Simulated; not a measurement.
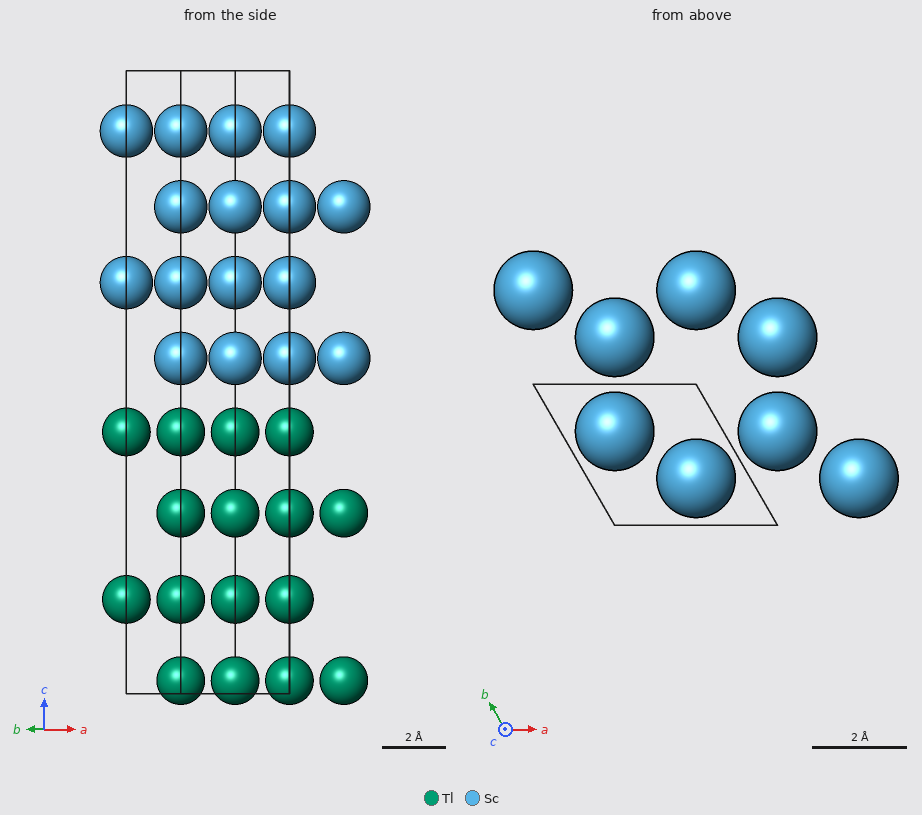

A spheres-only picture of a periodic stack of two materials, seen from the side and from above; the box is the simulation cell in a reduced setting, and 2×2 cells are drawn in the plane (a layer on the cell's face shows at both ends).

> Which crystals and which planes make up the interface?

Tl (0 0 1) (P6_3/mmc, 4 atoms) and Sc (0 0 1) (P6_3/mmc, 4 atoms).

> Give the in-plane cell and the period of the stack.

The in-plane vectors are 3.50 and 3.50 Å long, those of Tl, to which Sc is strained; the stack repeats after 20.1 Å.

The atoms and the stacking vector were relaxed with the program, DFT PBEsol, scalar-relativistic, plane waves, PAW, the in-plane cell held. The two parents, named as they started, are listed structures, not always the stable forms, and thin layers can change their stacking on relaxation.

The PBEsol cell relaxation behind this (8 atoms in its input) took 2 min (wall time) on one thread (processor not recorded). The program was a development build.
